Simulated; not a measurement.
# Monolayer T-SnS2, strain +4 %: surface electronic structure, part 2 of 2

How far below the vacuum do the levels of monolayer T-SnS2, strain +4 % lie, and where along the normal do they sit? Spin–orbit coupling is left out of the bands unless a step names it.

DFT, PBEsol, plane-wave PAW, scalar-relativistic; PAW set soft_1.

So far, gap on the k-mesh (eV): step 3 (relaxation) 1.62.

## (4) Bands by layer

The main run: bands along the zone's path, the projected DOS and the planar potential.

File input.yaml:

```yaml
crystal:
  lattice:
    - [3.7845599998, 0.0, 0.0]
    - [-1.8922799999, 3.277525102, 0.0]
    - [0.0, 0.0, 17.934]
  atoms:
    - { symbol: S, position: [0.3333333333, 0.6666666667, 0.5791194049] }
    - { symbol: Sn, position: [0.0, 0.0, 0.5] }
    - { symbol: S, position: [0.6666666667, 0.3333333333, 0.4208805951] }
kpoints:
  mp_grid: { grid: [12, 12, 1] }
scf:
  occupations: { method: fermi_dirac, width: 0.02 }
  n_extra_bands: 8
hamiltonian:
  xc: pbesol
  pseudopotentials: { kind: paw, paw: { folder: soft_1 }, xc_functional: pbe }
output:
  forces: true
  write_potential: true
  volumetric_format: []
  dos:
    projected: true
    de: 0.05
    e_range: [-30, 12]
    method: { smearing: { sigma: 0.12, scheme: gaussian } }
  eigenstates:
    kpoints:
      - [0.33333333, 0.33333333, 0.0]
      - [0.31666667, 0.31666667, 0.0]
      - [0.3, 0.3, 0.0]
      - [0.28333333, 0.28333333, 0.0]
      - [0.26666667, 0.26666667, 0.0]
      - [0.25, 0.25, 0.0]
      # [... 40 more points ...]
      - [0.36666667, 0.26666667, 0.0]
      - [0.35, 0.3, 0.0]
    e_range: [-8.0, 6.0]
    unfold:
      supercell_matrix: [[1, 0, 0], [0, 1, 0], [0, 0, 1]]
      layers:
        axis: 3
        edges: [0.197841, 0.44066, 0.466544, 0.533456, 0.559339, 0.802159]
```

Launch:

```sh
$ dft run input.yaml --threads 4 --pin off --max-ram 11264MiB --backend cpu --events-out ev --progress --plain --runs-dir out
```

Numbers of over 12 decimals in the logs are rounded to 6 here.

What it wrote:

```text
[...]
Crystal: 3 atoms, lattice volume = 222.453 Å³
Basis set: ecut = 420 eV, 4379 PW (Γ), exchange–correlation on 54×54×240 points (8 copies of the dense FFT grid, shifted against one another)
Bands: 21, of which v1, the nominal top of the filled ones, is band 13 counted from 1 (12 counted from 0)
Symmetry: 12 space group operations
[...]
k-points: 19 of 144
[...]
SCF iter   1: F=—  HF=-7721.296918 eV  |F-HF|=—  |Δ(HF+E_count)|=         —  Δρ=2.17e-2  dr2=1.68e0  ethr=3.10e-3  ⟨swp⟩=9.7  Hψ=2948  notcnv=0
[...]
SCF iter   8: F=-7720.788058 eV  HF=-7720.788058 eV  |F-HF|=3.33e-10  |Δ(HF+E_count)|=   3.57e-8  Δρ=5.04e-7  dr2=4.68e-10  ethr=2.14e-10  ⟨swp⟩=9.2  Hψ=2675  notcnv=0
SCF 1 converged in 8 iterations: F = -7720.788058 eV  dr2 = 4.68e-10
[...]
SCF converged after 8 iterations
Free energy (F): -7720.788058 eV
[...]
Internal energy: -7720.788058 eV  (E = F + TS)
E sigma→0 (E₀):  -7720.788058 eV
Fermi energy:    -2.146784 eV
[...]
--- Forces (eV/Å), atoms counted from 1 ---
  atom   1  S      0.00000000    -0.00000000     0.03770472
  atom   2  Sn     0.00000000     0.00000000     0.00000000
  atom   3  S      0.00000000     0.00000000    -0.03770472
  max |Σ_I F_I| component: 7.40e-17 eV/Å
--- Band table (eV; the first three rows and the last of 19) ---
  k-point 0: bands = [... 9 lower, -3.5375, -3.3341, -3.1606, -3.1606, -0.9249, 0.5051, 2.2056, 2.2056, ... 4 higher]
  k-point 1: bands = [... 9 lower, -3.7791, -3.4291, -3.2683, -3.0552, -0.6066, 0.8836, 2.1296, 2.3780, ... 4 higher]
  k-point 2: bands = [... 9 lower, -4.1986, -3.9472, -3.2431, -2.9865, -0.2980, 1.3984, 2.5176, 2.8114, ... 4 higher]
  k-point 18: bands = [... 9 lower, -6.2750, -5.7859, -3.2766, -3.2766, -0.1480, 3.5638, 3.5638, 4.3641, ... 4 higher]
```

It took 14 s on 4 threads of Intel Xeon at 2.50GHz (Skylake/Cascade Lake), shared host; peak memory 0.55 GiB; 41 s of CPU time.

Numbers from this step:

* free energy: -7720.7881 eV
* Fermi energy: -2.147 eV
* gap on the k-mesh: 1.603 eV
* zero of energy: valence-band maximum
* share of occupied states in no projected shell: 0.0053 of the occupied states in the window
* ionisation potential, upper face: 6.999 eV
* upper vacuum level less the lowest empty level (Kohn–Sham affinity): 5.396 eV
* ionisation potential, lower face: 6.999 eV

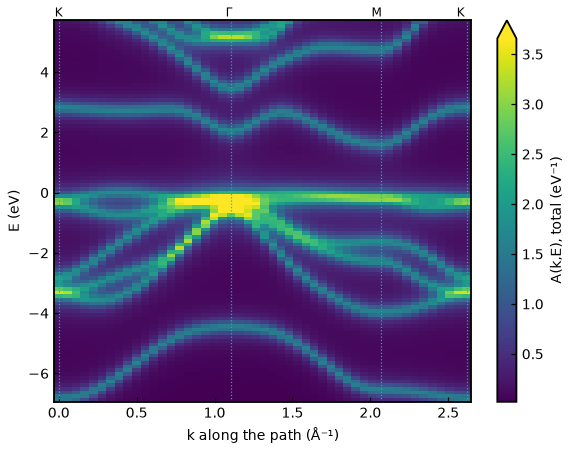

A(k,E), total over k along the path and E. Zero: valence-band maximum.

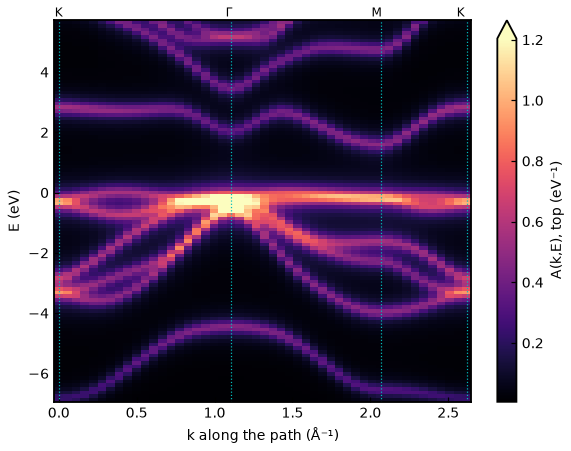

A(k,E), top over k along the path and E. Zero: valence-band maximum.

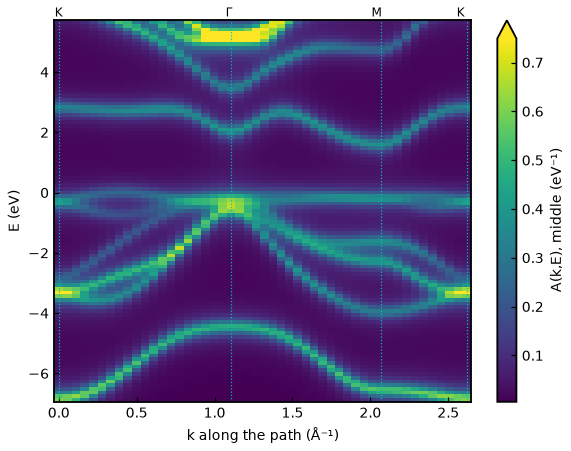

A(k,E), middle over k along the path and E. Zero: valence-band maximum.

Peaks of A(k,E) at the labelled points: for each region the eleven nearest the zero at most, each over 6 % of that point's highest, and the highest may be left out; weight and spread sum the levels within three half widths or 0.3 eV, so near peaks share levels. Peaks of the spectral function, the first 40 of 50 rows:

```csv
point,weight on,E (eV),A (1/eV),weight near the peak,rms spread of levels (eV)
K,total,-6.84,1.608,1,0
K,total,-3.3,3.435,3,0.231
K,total,-2.84,2.093,3,0.231
K,total,-0.3,3.21,2,0
K,total,2.82,1.62,1,0
K,top,-6.84,0.242,0.149,0
K,top,-3.3,0.942,0.877,0.238
K,top,-2.84,0.673,0.877,0.238
K,top,-0.3,1.08,0.673,0
K,top,2.82,0.546,0.338,0
K,middle,-6.84,0.639,0.4,0
K,middle,-3.3,0.843,0.589,0.16
K,middle,-0.3,0.453,0.281,0
K,middle,2.82,0.33,0.204,0
Γ,total,-4.46,1.615,1,0
Γ,total,-0.28,5.071,5,0.169
Γ,total,2.04,1.697,1,0
Γ,total,3.48,1.698,1,0
Γ,total,5.18,3.274,2,0
Γ,top,-4.46,0.474,0.293,0
Γ,top,-0.26,1.651,1.611,0.169
Γ,top,2.04,0.36,0.208,0
Γ,top,3.48,0.41,0.242,0
Γ,top,5.18,0.63,0.379,0
Γ,middle,-4.46,0.489,0.305,0
Γ,middle,-0.5,0.678,0.653,0.164
Γ,middle,2.04,0.412,0.247,0
Γ,middle,3.48,0.332,0.191,0
Γ,middle,5.18,1.264,0.79,0
M,total,-6.56,1.611,1,0
M,total,-3.96,1.647,1,0
M,total,-2.28,1.788,1,0
M,total,-1.62,1.81,1,0
M,total,-0.18,3.236,2,0.016
M,total,1.6,1.655,1,0
M,total,4.74,1.641,1,0
M,top,-6.56,0.314,0.194,0
M,top,-3.96,0.48,0.292,0
M,top,-2.28,0.463,0.253,0
M,top,-1.62,0.562,0.315,0
```

The DOS has structure finer than the step of the table below, so its rows give means over 2 eV, whole bins alone (the curve runs from -22.5 to 7.74 eV). Peaks (eV: height): total -20.6: 40.2, -10.8: 5.94, -0.2: 8.24, 6.6: 5.21; S 3p -2.5: 2.14, -1.7: 2.93, -0.2: 8.07, 2.7: 1.82; S 3s -10.8: 5.17; Sn 5p 4.7: 1.05, 5.0: 1.61, 5.7: 1.43, 6.2: 2.26; Sn 5s -6.5: 1.03, -6.1: 0.503, 2.0: 0.431, 2.7: 1.09.

DOS against E, zero at the valence-band maximum; means over each step; values in states/eV/cell:

```csv
E (eV),total,S 3p,S 3s,Sn 5p,Sn 5s,Sn 4d
-20,5.00,0.0127,0.00891,0.00132,1.5e-4,4.98
-18,0,0,0,0,0,0
-16,0,0,0,0,0,0
-14,0.0277,0.00120,0.0167,9.4e-4,0.00879,0
-12,1.14,0.0306,0.771,0.222,0.114,0.00230
-10,0.831,0.00494,0.716,0.0844,0.0162,0.00754
-8,0.00138,5.0e-4,1.4e-5,0,8.5e-4,0
-6,0.816,0.295,0.103,0.00536,0.406,6.6e-4
-4,1.02,0.602,0.0926,0.250,0.0576,0.00122
-2,1.92,1.42,0.0632,0.401,0.0109,0.00254
0,2.25,2.17,0.00841,0.0375,0.00275,0.00829
2,0.998,0.568,0.0119,0.0205,0.352,4.3e-4
4,0.432,0.0661,0.0611,0.261,0.00270,5.7e-5
6,2.74,0.575,0.107,1.21,0.00359,1.9e-4
```

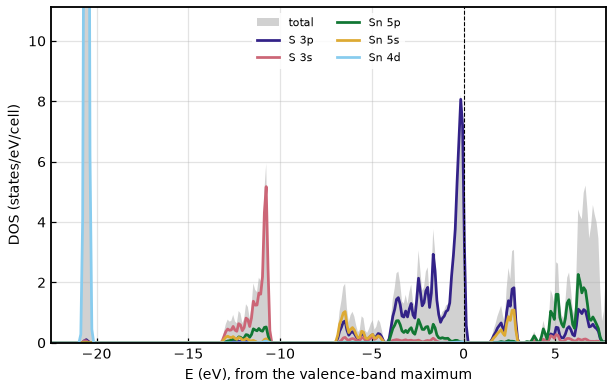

DOS, plotted against E. The peaks of deep states run off the scale.

Simulated valence spectra by photon energy, shown to 13 eV, since a deeper line would dwarf them at some energies; the 100 % can be that line's tail at the edge; this run's widths, added to any smearing of the DOS itself: Gaussian 0.1 eV, Lorentzian 0.05 eV plus 0.05 an eV of depth. The intensity by binding energy, zero at the valence-band maximum; values in % of the maximum within 13 eV:

```csv
binding energy (eV),21.2 eV,40.8 eV,1486.7 eV,8047.8 eV,9251.7 eV
-1,0.570,1.08,1.17,0.519,0.500
0,66.1,63.6,48.2,8.52,7.46
1,16.2,18.0,15.5,7.29,7.05
2,25.8,30.5,27.8,17.2,16.8
3,17.6,23.3,22.1,15.5,15.2
4,8.19,12.5,12.7,10.4,10.4
5,3.31,13.2,17.0,24.5,25.9
6,4.09,14.2,21.5,36.6,39.3
7,1.80,6.49,10.4,17.3,18.6
8,0.257,3.31,4.19,3.84,3.92
9,0.124,5.16,5.92,4.94,4.94
10,-,16.6,17.3,16.2,16.2
11,-,92.8,93.1,93.3,93.3
12,-,38.6,41.4,44.1,44.6
```

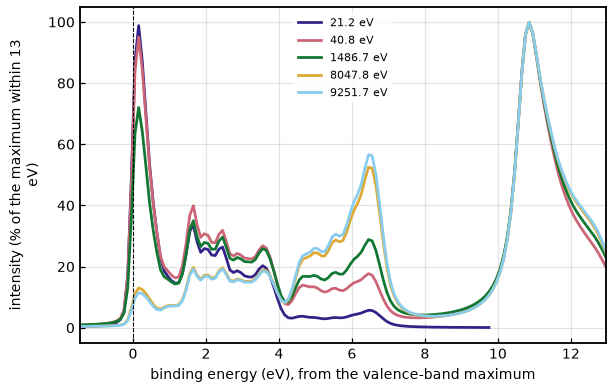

Intensity against binding energy.

Maxima picked by a test of local sharpness, so broad peaks and shoulders can be missing; peaks within 0.45 eV of a curve's cut are left out. Valence peaks, by row, the first 40 of 52 rows:

```csv
photon energy (eV),binding energy (eV),height (% of the maximum within 13 eV),main shell,its share (%)
21.2,6.48,5.783,S 3p,98.89
21.2,3.58,20.37,S 3p,78.24
21.2,2.88,18.71,S 3p,81.96
21.2,2.43,26.81,S 3p,82.9
21.2,1.98,26.24,S 3p,85.52
21.2,1.63,34.42,S 3p,88.91
21.2,0.1302,100,S 3p,99.68
40.8,20.53,540.4,Sn 4d,99.82
40.8,10.83,100,S 3s,92.74
40.8,6.48,17.79,S 3s,33.54
40.8,5.53,13.02,S 3s,49.93
40.8,4.93,13.44,S 3s,56.65
40.8,4.68,13.98,S 3s,57.78
40.8,3.58,26.97,S 3p,54.36
40.8,2.88,24.43,S 3p,57.77
40.8,2.43,32.2,S 3p,63.52
40.8,1.98,31.1,S 3p,66.41
40.8,1.63,40.6,S 3p,69.37
40.8,0.1302,96.14,S 3p,95.39
1487,20.53,823.5,Sn 4d,99.89
1487,10.83,100,S 3s,88.72
1487,6.48,29.11,Sn 5s,61.77
1487,5.53,18.23,Sn 5s,46.2
1487,4.98,17.18,S 3s,42.08
1487,3.58,26.05,S 3p,40.81
1487,2.88,23.11,S 3p,44.27
1487,2.43,29.94,S 3p,49.53
1487,1.98,28.26,S 3p,52.98
1487,1.63,35.57,S 3p,57.4
1487,0.1302,72.76,S 3p,91.37
8048,20.53,196.7,Sn 4d,99.58
8048,10.83,100,S 3s,89.02
8048,6.48,53.12,Sn 5s,87.12
8048,5.53,28.82,Sn 5s,75.21
8048,4.98,24.73,Sn 5s,66.87
8048,3.58,19.05,Sn 5p,61.14
8048,2.88,16.04,Sn 5p,55.32
8048,2.43,19.77,Sn 5p,60.92
8048,2.03,17.49,Sn 5p,58.14
8048,1.63,19.94,Sn 5p,50.31
```

From the valence-band maximum. The planar mean, electrostatic potential by z:

```csv
z (Å),"planar mean, electrostatic potential (eV)"
0,7.00
2,7.00
4,7.00
6,6.69
8,-4.81
10,-4.79
12,6.75
14,7.00
16,7.00
```

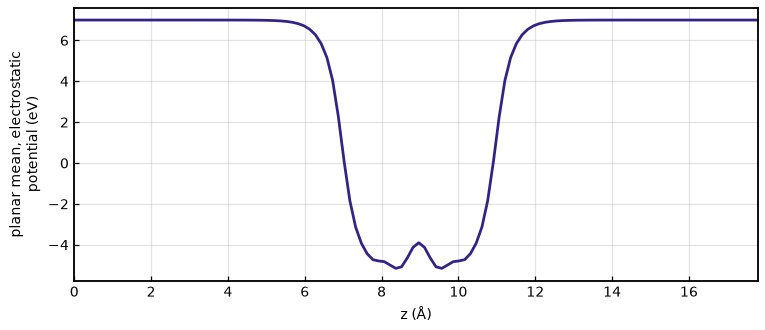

Planar mean, electrostatic potential against z.

The intensity has structure finer than the step of the table below, so its rows give means over 2.5 eV, whole bins alone (the curve runs from -22.5 to 1.44 eV). Peaks (eV: height): S K-beta -0.26: 99.7; S K-beta, E along x -0.36: 76.6; S K-beta, E along y -0.36: 76.6; S K-beta, E along z -0.16: 148; S L2,3 -10.86: 99.7.

Shapes are the site's partial DOS without matrix elements, which overweights lines from ligand s bands. The intensity by emission energy less the core level's binding energy, zero at the valence-band maximum; means over each step; values in % of the unpolarised maximum:

```csv
emission energy less the core level's binding energy (eV),S K-beta,"S K-beta, E along x","S K-beta, E along y","S K-beta, E along z","S L2,3"
-20.0,0.281,0.285,0.285,0.273,0.546
-17.5,0.166,0.163,0.163,0.171,0.543
-15.0,0.257,0.236,0.236,0.298,1.87
-12.5,0.828,0.672,0.672,1.14,29.7
-10.0,0.828,0.847,0.847,0.791,36.8
-7.5,3.97,5.05,5.05,1.80,3.07
-5.0,10.9,11.4,11.4,9.88,6.57
-2.5,37.4,39.8,39.8,32.5,4.58
0.0,50.0,41.2,41.2,67.7,0.797
```

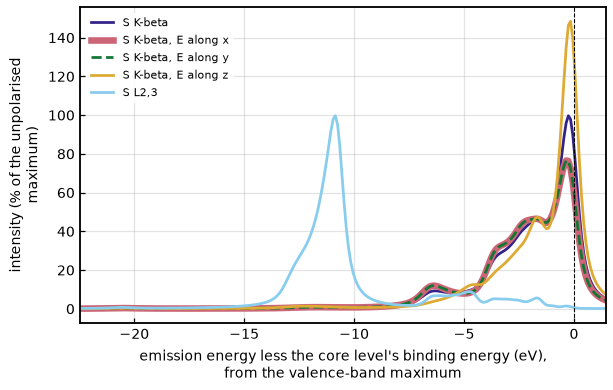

Intensity, plotted against emission energy less the core level's binding energy.

Sums over each group's atoms; left-over states aren't shared out by site. Site centres, by row:

```csv
group,element,shell,occupied states,centre of occupied part (eV),centre up to the window's top (eV)
layer 1,S,3s,1.78,-10.28,-8.763
layer 1,S,3p,4.531,-1.805,-0.367
layer 2,Sn,5s,1.235,-7.301,-3.689
layer 2,Sn,5p,2.007,-5.319,1.629
layer 2,Sn,4d,9.998,-20.48,-20.47
layer 3,S,3s,1.78,-10.28,-8.763
layer 3,S,3p,4.531,-1.805,-0.367
```

Shapes are the site's partial DOS without matrix elements, which overweights lines from ligand s bands. Emission peaks, by row:

```csv
line,energy (eV),height (%)
S K-beta,-6.33,9.299
S K-beta,-1.68,46.83
S K-beta,-0.2302,100
"S K-beta, E along x",-6.38,12
"S K-beta, E along x",-1.73,46.52
"S K-beta, E along x",-0.3302,76.94
"S K-beta, E along y",-6.38,12
"S K-beta, E along y",-1.73,46.52
"S K-beta, E along y",-0.3302,76.94
"S K-beta, E along z",-1.68,47.47
"S K-beta, E along z",-0.1802,149.3
"S L2,3",-10.88,100
"S L2,3",-4.73,8.826
"S L2,3",-1.68,5.694
```

The spectra weight each projected shell by its atomic cross section (Dirac–Hartree–Slater) and angular factor, for linear light with the analyser at 10° from the polarisation. Broadening, on top of any smearing of the DOS itself: a Gaussian of 0.1 eV and a Lorentzian of 0.05 eV plus 0.05 times the binding energy (full widths), Fermi edge at 77 K. Each atom is damped by exp[−depth/(λ cos θ)], θ = 60° from the normal, λ from the universal curve. Curves are cut 10 eV under the photon energy, above any shell that the free atom's threshold puts out of reach, or at the lower edge of the window: 9.8 eV at 21.2 eV, 22.5 eV at 40.8 eV, 22.5 eV at 1486.7 eV, 22.5 eV at 8047.8 eV and 22.5 eV at 9251.7 eV. Dipole terms alone, which is rough above 3 keV; no background, satellites or final-state effects.

Share of each shell in the spectrum's area (%), by photon energy:

```csv
shell,21.2 eV,40.8 eV,1486.7 eV,8047.8 eV,9251.7 eV
S 3s,0.0,14.8,10.2,26.8,28.7
S 3p,91.7,9.2,4.8,1.8,1.7
Sn 5s,0.0,0.9,2.2,14.7,17.2
Sn 5p,8.3,1.9,1.9,6.4,6.7
Sn 4d,0.0,73.2,80.8,50.3,45.7
```

Regions along c: top from 10.0 to 14.4 Å, middle from 8.4 to 9.6 Å.

States with weight above 0.08 nearest the zero at K of the zone, within the window kept, -6.8 to 5.6 eV (levels that the program groups as degenerate share a row):

```csv
E (eV),"weight, total","weight, top","weight, middle"
-6.83,1.00,0.15,0.40
-3.31,2.00,0.54,0.52
-2.82,1.00,0.34,0.07
-0.31,2.00,0.67,0.28
2.82,1.00,0.34,0.20
```

States with weight above 0.08 nearest the zero at Γ of the zone, within the window kept, -6.8 to 5.6 eV (levels that the program groups as degenerate share a row):

```csv
E (eV),"weight, total","weight, top","weight, middle"
-4.46,1.00,0.29,0.30
-0.57,2.00,0.62,0.28
-0.37,1.00,0.31,0.16
-0.19,2.00,0.68,0.22
2.04,1.00,0.21,0.25
3.47,1.00,0.24,0.19
5.17,2.00,0.38,0.79
```

States with weight above 0.08 nearest the zero at M of the zone, within the window kept, -6.8 to 5.6 eV (levels that the program groups as degenerate share a row):

```csv
E (eV),"weight, total","weight, top","weight, middle"
-6.55,1.00,0.19,0.34
-3.96,1.00,0.29,0.19
-2.28,1.00,0.25,0.24
-1.62,1.00,0.32,0.21
-0.20,1.00,0.30,0.19
-0.17,1.00,0.38,0.05
1.60,1.00,0.29,0.23
4.74,1.00,0.27,0.15
```

The largest force component on a free atom is 0.038 eV/Å, a little over the usual target of 0.03 eV/Å.

## (5) Summary of results

```
ionisation potential          : 7.00 eV
electron affinity (Kohn–Sham) : 5.40 eV
```

What this shows: The valence top of monolayer T-SnS2, strain +4 % lies 7.00 eV below the vacuum and the lowest empty level 5.40 eV. The gap on the path is indirect, from a point between K and Γ to M. The scalar-relativistic gap is 0.23 eV wider than in the crystal as given, the usual direction, since the bands that disperse along the stacking narrow in few sheets; relaxation of the sheet may add to it. At 21.2 eV the valence spectrum has its highest listed peaks within 9.35 eV at 0.1 eV (S 3p), 1.6 eV (S 3p), 2.0 eV (S 3p) and 2.4 eV (S 3p). At 1486.7 eV the valence spectrum has its highest listed peaks within 13 eV at 0.1 eV (S 3p), 1.6 eV (S 3p), 2.4 eV (mixed, S 3p leading), 6.5 eV (Sn 5s) and 10.8 eV (S 3s), and the deeper Sn 4d line at 20.5 eV is higher still (without the spin–orbit splitting that a measurement shows). The shell named is the one with most of the intensity, cross sections included, not always the one with most states there. In the main run, from 1486.7 eV towards hard X-rays the S 3s share grows by 18 points, as its cross section falls more slowly with photon energy than those of the shells it gains on. The strain counts from the parent's lattice, not from this functional's own. Semilocal functionals put filled localised shells such as Sn 4d too near the top of the filled states. Spin–orbit coupling is left out, which matters for the heavy atoms here. The affinity uses the Kohn–Sham gap, which is too small, so the true affinity is lower and the true ionisation potential usually higher.

[Logs are printed without paths, hosts, clocks, repeated set-up lines and the standing remarks that a program may print on its own settings, such as how far it seeks lower states.]

[Hosts, paths, dates, database ids (printed as entryN), source tags and the programs' standing remarks are cut or masked in the printed files.]

[Maps of the electrostatic potential energy from the program leave out the sawtooth potential of an applied field or a dipole correction, so their vacuum need not be flat; work functions include it.]
